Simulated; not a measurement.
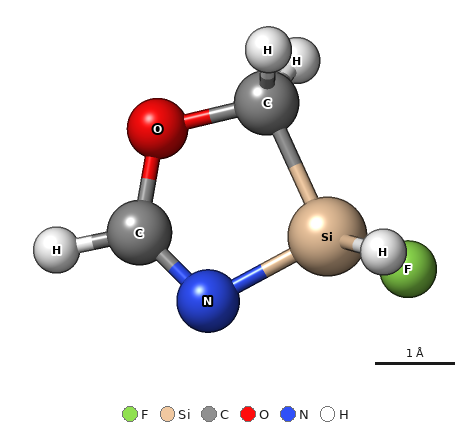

**Figure 1.** The structure as given in the input (ball-and-stick view, seen at a tilt).

## Run report: C2H4FNOSi, molecular dynamics (part 1 of 3)

The run: molecular dynamics of C2H4FNOSi, SMILES F[SiH]1COC=N1. Method and program: RKS BLYP-d3bjatm/6-31G*.

The geometry comes from this level: PBE0-D4/def2-TZVP.

**The program's output**
```
Functional definition: BLYP
  name "BLYP"
  cite "Becke, Phys. Rev. A 38, 3098 (1988) doi:10.1103/PhysRevA.38.3098"
  cite "Lee, Yang & Parr, Phys. Rev. B 37, 785 (1988) doi:10.1103/PhysRevB.37.785"
  parameter beta = 0.0042
  parameter a = 0.04918
  parameter b = 0.132
  parameter c = 0.2533
  parameter d = 0.349
  exchange = b88_x(beta = beta)
  correlation = lyp_c(a = a, b = b, c = c, d = d)
1147 factors; their error is unknown
mean field evaluation 1: about -16259.0512 eV, gradient 7.3e1 eV
mean field evaluation 2: about -16228.7705 eV, gradient 1.3e2 eV
mean field evaluation 4: about -16269.2739 eV, gradient 1.5e1 eV
mean field evaluation 8: about -16269.6853 eV, gradient 2.3e-1 eV
mean field evaluation 16: about -16269.5964 eV, gradient 1.9e-3 eV
mean field -16269.59642782 eV, -597.8966407939 hartree, gradient 2.2e-6 eV, S^2 0.000000; 0 other end points of the search recorded, 0 dependent functions left out
the calculation of the forces begins
reference -16269.59672087 eV, -597.8966515634 hartree; 27, 27 occupied and 75, 75 virtual orbitals, 1147 factors
md step     0: t =     0.00 fs  T =   700.0 K  F+E_penalty+E_count = -16270.08113392 eV  E_kin = 0.723856 eV  conserved = -16269.35727792 eV  (31 SCF iters)
these checks for a lower state are left out or cut short: starts, cluster_reference, orbital_swaps, neighbouring_geometries, increment
1147 factors; their error is unknown
mean field -16269.40406055 eV, -597.8895714270 hartree, gradient 8.4e-6 eV, S^2 0.000000; 0 other end points of the search recorded, 0 dependent functions left out
the calculation of the forces begins
reference -16269.40435287 eV, -597.8895821696 hartree; 27, 27 occupied and 75, 75 virtual orbitals, 1147 factors
md step     1: t =     2.00 fs  T =   544.4 K  F+E_penalty+E_count = -16269.89053603 eV  E_kin = 0.562907 eV  conserved = -16269.32764107 eV  (31 SCF iters, 5 dispersion substeps)
[... from here on the SCF iterations and repeated set-up lines of each step are left out, up to the last step ...]
md step     2: t =     4.00 fs  T =   399.6 K  F+E_penalty+E_count = -16269.74822382 eV  E_kin = 0.413200 eV  conserved = -16269.33512875 eV  (31 SCF iters, 5 dispersion substeps)
md step     3: t =     6.00 fs  T =   298.9 K  F+E_penalty+E_count = -16269.63990576 eV  E_kin = 0.309074 eV  conserved = -16269.33112432 eV  (31 SCF iters, 5 dispersion substeps)
md step     4: t =     8.00 fs  T =   269.6 K  F+E_penalty+E_count = -16269.60326781 eV  E_kin = 0.278768 eV  conserved = -16269.32507999 eV  (32 SCF iters, 5 dispersion substeps)
md step     5: t =    10.00 fs  T =   351.3 K  F+E_penalty+E_count = -16269.69902851 eV  E_kin = 0.363308 eV  conserved = -16269.33677600 eV  (31 SCF iters, 5 dispersion substeps)
md step     6: t =    12.00 fs  T =   468.3 K  F+E_penalty+E_count = -16269.80955669 eV  E_kin = 0.484267 eV  conserved = -16269.32713820 eV  (32 SCF iters, 5 dispersion substeps)
md step     7: t =    14.00 fs  T =   596.9 K  F+E_penalty+E_count = -16269.96950551 eV  E_kin = 0.617253 eV  conserved = -16269.35527560 eV  (33 SCF iters, 5 dispersion substeps)
md step     8: t =    16.00 fs  T =   536.6 K  F+E_penalty+E_count = -16269.88874982 eV  E_kin = 0.554926 eV  conserved = -16269.33818132 eV  (32 SCF iters, 5 dispersion substeps)
md step     9: t =    18.00 fs  T =   432.7 K  F+E_penalty+E_count = -16269.76631043 eV  E_kin = 0.447432 eV  conserved = -16269.32447566 eV  (32 SCF iters, 5 dispersion substeps)
md step    10: t =    20.00 fs  T =   417.1 K  F+E_penalty+E_count = -16269.77379414 eV  E_kin = 0.431310 eV  conserved = -16269.34930244 eV  (33 SCF iters, 5 dispersion substeps)
md step    11: t =    22.00 fs  T =   291.7 K  F+E_penalty+E_count = -16269.62054841 eV  E_kin = 0.301603 eV  conserved = -16269.32690467 eV  (33 SCF iters, 5 dispersion substeps)
md step    12: t =    24.00 fs  T =   220.8 K  F+E_penalty+E_count = -16269.55305989 eV  E_kin = 0.228347 eV  conserved = -16269.33362258 eV  (33 SCF iters, 5 dispersion substeps)
md step    13: t =    26.00 fs  T =   234.3 K  F+E_penalty+E_count = -16269.56438548 eV  E_kin = 0.242312 eV  conserved = -16269.33196301 eV  (33 SCF iters, 5 dispersion substeps)
md step    14: t =    28.00 fs  T =   294.1 K  F+E_penalty+E_count = -16269.62313086 eV  E_kin = 0.304133 eV  conserved = -16269.33017651 eV  (33 SCF iters, 5 dispersion substeps)
md step    15: t =    30.00 fs  T =   405.4 K  F+E_penalty+E_count = -16269.75025706 eV  E_kin = 0.419267 eV  conserved = -16269.34405034 eV  (32 SCF iters, 5 dispersion substeps)
md step    16: t =    32.00 fs  T =   444.2 K  F+E_penalty+E_count = -16269.77720989 eV  E_kin = 0.459359 eV  conserved = -16269.33335755 eV  (33 SCF iters, 5 dispersion substeps)
md step    17: t =    34.00 fs  T =   521.5 K  F+E_penalty+E_count = -16269.85588366 eV  E_kin = 0.539237 eV  conserved = -16269.33509257 eV  (33 SCF iters, 5 dispersion substeps)
md step    18: t =    36.00 fs  T =   591.8 K  F+E_penalty+E_count = -16269.93985821 eV  E_kin = 0.611930 eV  conserved = -16269.34990111 eV  (33 SCF iters, 5 dispersion substeps)
md step    19: t =    38.00 fs  T =   503.3 K  F+E_penalty+E_count = -16269.82429923 eV  E_kin = 0.520442 eV  conserved = -16269.32939999 eV  (33 SCF iters, 5 dispersion substeps)
md step    20: t =    40.00 fs  T =   447.8 K  F+E_penalty+E_count = -16269.76712024 eV  E_kin = 0.463020 eV  conserved = -16269.33287124 eV  (32 SCF iters, 5 dispersion substeps)
md step    21: t =    42.00 fs  T =   402.1 K  F+E_penalty+E_count = -16269.72821093 eV  E_kin = 0.415780 eV  conserved = -16269.34423187 eV  (32 SCF iters, 5 dispersion substeps)
md step    22: t =    44.00 fs  T =   286.0 K  F+E_penalty+E_count = -16269.59029913 eV  E_kin = 0.295791 eV  conserved = -16269.32889920 eV  (32 SCF iters, 5 dispersion substeps)
md step    23: t =    46.00 fs  T =   202.7 K  F+E_penalty+E_count = -16269.50322392 eV  E_kin = 0.209576 eV  conserved = -16269.33000949 eV  (32 SCF iters, 5 dispersion substeps)
md step    24: t =    48.00 fs  T =   213.1 K  F+E_penalty+E_count = -16269.50537706 eV  E_kin = 0.220352 eV  conserved = -16269.32319940 eV  (32 SCF iters, 5 dispersion substeps)
md step    25: t =    50.00 fs  T =   357.9 K  F+E_penalty+E_count = -16269.66619103 eV  E_kin = 0.370082 eV  conserved = -16269.33695652 eV  (32 SCF iters, 5 dispersion substeps)
md step    26: t =    52.00 fs  T =   465.6 K  F+E_penalty+E_count = -16269.78128911 eV  E_kin = 0.481517 eV  conserved = -16269.34466390 eV  (31 SCF iters, 5 dispersion substeps)
md step    27: t =    54.00 fs  T =   470.7 K  F+E_penalty+E_count = -16269.76064276 eV  E_kin = 0.486711 eV  conserved = -16269.32358566 eV  (32 SCF iters, 5 dispersion substeps)
md step    28: t =    56.00 fs  T =   499.9 K  F+E_penalty+E_count = -16269.80775761 eV  E_kin = 0.516912 eV  conserved = -16269.34560086 eV  (32 SCF iters, 5 dispersion substeps)
md step    29: t =    58.00 fs  T =   416.6 K  F+E_penalty+E_count = -16269.70875343 eV  E_kin = 0.430806 eV  conserved = -16269.33766379 eV  (33 SCF iters, 5 dispersion substeps)
md step    30: t =    60.00 fs  T =   274.9 K  F+E_penalty+E_count = -16269.54337448 eV  E_kin = 0.284299 eV  conserved = -16269.32267442 eV  (33 SCF iters, 5 dispersion substeps)
md step    31: t =    62.00 fs  T =   247.7 K  F+E_penalty+E_count = -16269.52238882 eV  E_kin = 0.256113 eV  conserved = -16269.33295693 eV  (33 SCF iters, 5 dispersion substeps)
md step    32: t =    64.00 fs  T =   266.9 K  F+E_penalty+E_count = -16269.53178356 eV  E_kin = 0.275981 eV  conserved = -16269.32567574 eV  (33 SCF iters, 5 dispersion substeps)
md step    33: t =    66.00 fs  T =   339.1 K  F+E_penalty+E_count = -16269.61827063 eV  E_kin = 0.350676 eV  conserved = -16269.34140293 eV  (33 SCF iters, 5 dispersion substeps)
md step    34: t =    68.00 fs  T =   382.2 K  F+E_penalty+E_count = -16269.64538935 eV  E_kin = 0.395178 eV  conserved = -16269.32887971 eV  (32 SCF iters, 5 dispersion substeps)
md step    35: t =    70.00 fs  T =   463.3 K  F+E_penalty+E_count = -16269.72108063 eV  E_kin = 0.479069 eV  conserved = -16269.32655898 eV  (34 SCF iters, 5 dispersion substeps)
md step    36: t =    72.00 fs  T =   596.8 K  F+E_penalty+E_count = -16269.87334500 eV  E_kin = 0.617122 eV  conserved = -16269.34831189 eV  (32 SCF iters, 5 dispersion substeps)
md step    37: t =    74.00 fs  T =   550.4 K  F+E_penalty+E_count = -16269.80553895 eV  E_kin = 0.569190 eV  conserved = -16269.33670992 eV  (32 SCF iters, 5 dispersion substeps)
md step    38: t =    76.00 fs  T =   482.0 K  F+E_penalty+E_count = -16269.71383892 eV  E_kin = 0.498411 eV  conserved = -16269.32334421 eV  (32 SCF iters, 5 dispersion substeps)
md step    39: t =    78.00 fs  T =   507.0 K  F+E_penalty+E_count = -16269.75325442 eV  E_kin = 0.524254 eV  conserved = -16269.34428518 eV  (32 SCF iters, 5 dispersion substeps)
md step    40: t =    80.00 fs  T =   428.0 K  F+E_penalty+E_count = -16269.65024572 eV  E_kin = 0.442632 eV  conserved = -16269.32998498 eV  (32 SCF iters, 5 dispersion substeps)
md step    41: t =    82.00 fs  T =   359.2 K  F+E_penalty+E_count = -16269.56747143 eV  E_kin = 0.371405 eV  conserved = -16269.32452727 eV  (31 SCF iters, 5 dispersion substeps)
md step    42: t =    84.00 fs  T =   366.3 K  F+E_penalty+E_count = -16269.57759888 eV  E_kin = 0.378809 eV  conserved = -16269.33300023 eV  (32 SCF iters, 5 dispersion substeps)
md step    43: t =    86.00 fs  T =   412.4 K  F+E_penalty+E_count = -16269.61035333 eV  E_kin = 0.426439 eV  conserved = -16269.32443478 eV  (32 SCF iters, 5 dispersion substeps)
md step    44: t =    88.00 fs  T =   479.4 K  F+E_penalty+E_count = -16269.69264993 eV  E_kin = 0.495769 eV  conserved = -16269.34475339 eV  (32 SCF iters, 5 dispersion substeps)
md step    45: t =    90.00 fs  T =   460.1 K  F+E_penalty+E_count = -16269.64202181 eV  E_kin = 0.475798 eV  conserved = -16269.32193629 eV  (32 SCF iters, 5 dispersion substeps)
md step    46: t =    92.00 fs  T =   509.4 K  F+E_penalty+E_count = -16269.69485874 eV  E_kin = 0.526810 eV  conserved = -16269.33193815 eV  (32 SCF iters, 5 dispersion substeps)
md step    47: t =    94.00 fs  T =   545.4 K  F+E_penalty+E_count = -16269.73523020 eV  E_kin = 0.563968 eV  conserved = -16269.34410463 eV  (32 SCF iters, 5 dispersion substeps)
md step    48: t =    96.00 fs  T =   443.4 K  F+E_penalty+E_count = -16269.59672895 eV  E_kin = 0.458465 eV  conserved = -16269.31953139 eV  (33 SCF iters, 5 dispersion substeps)
md step    49: t =    98.00 fs  T =   395.4 K  F+E_penalty+E_count = -16269.54854622 eV  E_kin = 0.408918 eV  conserved = -16269.32809692 eV  (33 SCF iters, 5 dispersion substeps)
these checks for a lower state are left out or cut short: starts, cluster_reference, orbital_swaps, neighbouring_geometries, increment
1147 factors; their error is unknown
mean field evaluation 416: about -16269.0803 eV, gradient 1.5e-4 eV
mean field -16269.08029367 eV, -597.8776732138 hartree, gradient 8.5e-6 eV, S^2 0.000000; 0 other end points of the search recorded, 0 dependent functions left out
the calculation of the forces begins
reference -16269.08058827 eV, -597.8776840401 hartree; 27, 27 occupied and 75, 75 virtual orbitals, 1147 factors
1147 factors; their error is unknown
mean field -16269.08029367 eV, -597.8776732138 hartree, gradient 1.7e-5 eV, S^2 0.000000; 1 other end points of the search recorded, 0 dependent functions left out
the calculation of the forces begins
reference -16269.08058827 eV, -597.8776840401 hartree; 27, 27 occupied and 75, 75 virtual orbitals, 1147 factors
md step    50: t =   100.00 fs  T =   415.9 K  F+E_penalty+E_count = -16269.56093438 eV  E_kin = 0.430051 eV  conserved = -16269.32638040 eV  (32 SCF iters, 5 dispersion substeps)
```

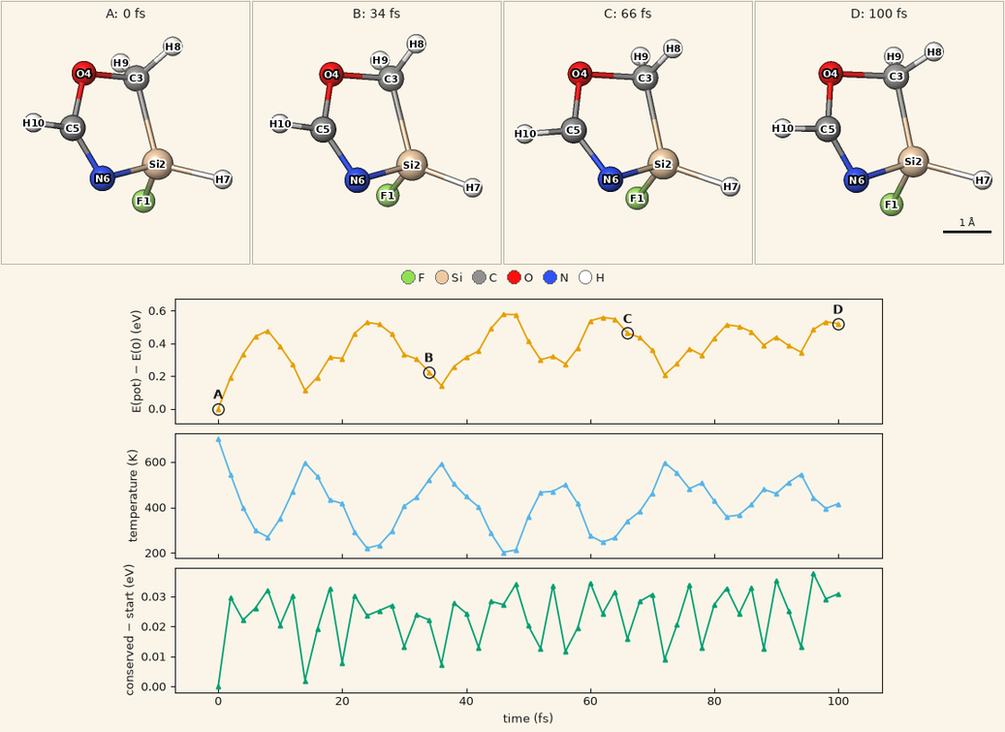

**Figure 2.** Frames of the molecular dynamics (ball-and-stick, seen at a tilt) above the curves, on which the letters mark them. The trajectory kept here has 51 frames over 100 fs. The temperature starts at 700 K, ranges from 203 to 700 K and averages 428 K over the second half. The potential energy ends 0.520 eV above its first value. The conserved quantity stays within 0.038 eV. After an unweighted best fit of the last frame on the first, the root-mean-square displacement is 0.17 Å, and F1 has moved furthest (0.27 Å).

```
Total energy: -16269.56122898 eV, -597.8953472603 hartree
Atom 0 at    -2.180068    -0.933737     0.513631 Å, force     1.640536     0.152912     0.412331 eV/Å
Atom 1 at    -0.640085    -0.347019     0.901950 Å, force    -2.782933    -0.666010     1.152867 eV/Å
Atom 2 at     0.748197    -0.861291    -0.222891 Å, force     1.174445     0.998176     0.323042 eV/Å
Atom 3 at     0.812948     0.370834    -1.219867 Å, force     0.613300    -1.738414     2.032470 eV/Å
Atom 4 at     0.154239     1.391201    -0.564633 Å, force    -0.938794     0.874070    -2.632615 eV/Å
Atom 5 at    -0.706470     1.310289     0.369363 Å, force     0.459064     0.265627     1.345047 eV/Å
Atom 6 at    -0.444834    -0.640590     2.416466 Å, force    -0.012231     0.224527    -1.012038 eV/Å
Atom 7 at     1.698574    -0.903515     0.416551 Å, force    -0.716421     0.223537    -1.058831 eV/Å
Atom 8 at     0.616449    -1.797047    -0.733102 Å, force     0.115018    -0.416312    -0.909808 eV/Å
Atom 9 at     0.188077     2.273548    -1.234149 Å, force     0.448016     0.081888     0.347536 eV/Å
Dipole moment:     0.540139    -0.261185     0.024711 e Å
```

**Trajectory as extended XYZ (Å, eV, eV/Å), 51 frames, from step=0 to step=50**
```
10
Properties=species:S:1:pos:R:3:forces:R:3 step=0 time_fs=0.0 energy=-16270.08113 temperature=700.0
F    -2.1023   -1.0200    0.5803   -1.0406  -0.5336  -0.2207
Si   -0.7055   -0.3125    0.8791    0.4154  -0.0471   0.5863
C     0.6416   -0.8456   -0.3383    0.0193  -0.6230   0.2702
O     0.8892    0.3705   -1.0816    0.9072  -0.1465  -1.0169
C     0.1583    1.3985   -0.6092    0.2438   0.8102  -0.5701
N    -0.6662    1.3319    0.3504   -0.9826   0.6487   1.0079
H    -0.4377   -0.5172    2.3163    0.0924  -0.0076   0.2424
H     1.5823   -1.1443    0.1290    0.3117  -0.1110   0.1191
H     0.3478   -1.6190   -1.0502   -0.0517  -0.2380  -0.2353
H     0.3755    2.3064   -1.1728    0.0852   0.2479  -0.1830
10
Properties=species:S:1:pos:R:3:forces:R:3 step=1 time_fs=2.0 energy=-16269.89054 temperature=544.4
F    -2.0818   -1.0102    0.5705   -1.9133  -1.0145  -0.4377
Si   -0.7105   -0.3141    0.8837    1.0788   0.5889  -0.4475
C     0.6422   -0.8428   -0.3236   -0.9292  -1.1374  -0.9302
O     0.8690    0.3624   -1.0763    1.0376   0.0257  -1.5954
C     0.1584    1.3968   -0.6193   -0.0327   0.8533   0.3879
N    -0.6691    1.3305    0.3535   -0.6335   0.7668   0.4811
H    -0.4499   -0.5324    2.2563    0.3121  -0.1536   1.5690
H     1.6063   -1.1143    0.0154    1.3155  -0.5019   0.9771
H     0.3616   -1.6487   -1.0484   -0.1028   0.3882   0.2473
H     0.4547    2.3178   -1.1267   -0.1325   0.1845  -0.2516
10
Properties=species:S:1:pos:R:3:forces:R:3 step=2 time_fs=4.0 energy=-16269.74822 temperature=399.6
F    -2.0651   -1.0025    0.5598   -2.6277  -1.4168  -0.6226
Si   -0.7140   -0.3150    0.8878    1.8195   1.0042  -0.2068
C     0.6399   -0.8437   -0.3119    0.7167  -1.7094  -0.8897
O     0.8512    0.3544   -1.0749    1.0299   0.1908  -1.9652
C     0.1584    1.3979   -0.6282   -0.1480   1.1394   1.0815
N    -0.6737    1.3313    0.3579   -0.2086   0.8650  -0.0690
H    -0.4503   -0.5535    2.2564    0.2795  -0.1267   1.5756
H     1.6807   -1.1036   -0.0607   -0.1688  -0.2168   0.8613
H     0.3716   -1.6636   -1.0371   -0.2191   0.5312   0.3522
H     0.5289    2.3362   -1.0902   -0.4734  -0.2610  -0.1172
10
Properties=species:S:1:pos:R:3:forces:R:3 step=3 time_fs=6.0 energy=-16269.63991 temperature=298.9
F    -2.0538   -0.9977    0.5478   -2.9978  -1.6368  -0.7137
Si   -0.7150   -0.3145    0.8915    2.4801   1.0380   1.1627
C     0.6399   -0.8501   -0.3031    2.1653  -1.4595  -0.5570
O     0.8359    0.3469   -1.0783    0.9555   0.3248  -2.0445
C     0.1579    1.4027   -0.6335   -0.1758   0.9992   1.6193
N    -0.6789    1.3344    0.3621    0.1446   0.9179  -0.4565
H    -0.4399   -0.5795    2.3168   -0.0035   0.1196   0.2879
H     1.7486   -1.1011   -0.1039   -1.4838   0.0127   0.7821
H     0.3732   -1.6582   -1.0123   -0.3770   0.1238   0.0301
H     0.5849    2.3446   -1.0581   -0.7075  -0.4397  -0.1104
10
Properties=species:S:1:pos:R:3:forces:R:3 step=4 time_fs=8.0 energy=-16269.60327 temperature=269.6
F    -2.0486   -0.9961    0.5344   -2.8938  -1.6020  -0.6753
Si   -0.7126   -0.3125    0.8969    2.6654   0.8479   2.0835
C     0.6468   -0.8612   -0.2960    2.1161  -0.5990  -0.2491
O     0.8229    0.3401   -1.0866    0.8487   0.4542  -1.8636
C     0.1569    1.4106   -0.6337   -0.2371   0.2288   1.9681
N    -0.6837    1.3400    0.3651    0.3550   0.8938  -0.5898
H    -0.4296   -0.6008    2.3883   -0.2352   0.3392  -0.7956
H     1.7598   -1.0981   -0.1172   -1.4578  -0.0304   0.8099
H     0.3603   -1.6480   -0.9864   -0.4985  -0.4332  -0.3874
H     0.6138    2.3362   -1.0303   -0.6628  -0.0991  -0.3007
10
Properties=species:S:1:pos:R:3:forces:R:3 step=5 time_fs=10.0 energy=-16269.69903 temperature=351.3
F    -2.0492   -0.9979    0.5196   -2.3375  -1.3179  -0.5073
Si   -0.7066   -0.3094    0.9051    2.2757   0.5342   2.0968
C     0.6606   -0.8742   -0.2898    0.2217   0.0298  -0.5727
O     0.8119    0.3345   -1.0993    0.7648   0.5244  -1.4618
C     0.1551    1.4193   -0.6275   -0.2620  -0.7218   1.9557
N    -0.6876    1.3481    0.3665    0.4019   0.7658  -0.4380
H    -0.4284   -0.6092    2.4294   -0.3164   0.4339  -1.1972
H     1.7151   -1.0963   -0.0994    0.0048  -0.3231   0.8928
H     0.3284   -1.6544   -0.9753   -0.3123  -0.3585  -0.2324
H     0.6174    2.3240   -1.0140   -0.4408   0.4333  -0.5359
```

Timing: the run behind this (10 atoms in its input) needed 30 s (wall time) on 4 threads of Intel Xeon 6975P-C. Command: `dft run in.yaml --threads 4 --pin off --events-out ev --progress --plain --max-ram 10444MiB`. The host was shared with other jobs. The program was a development build.
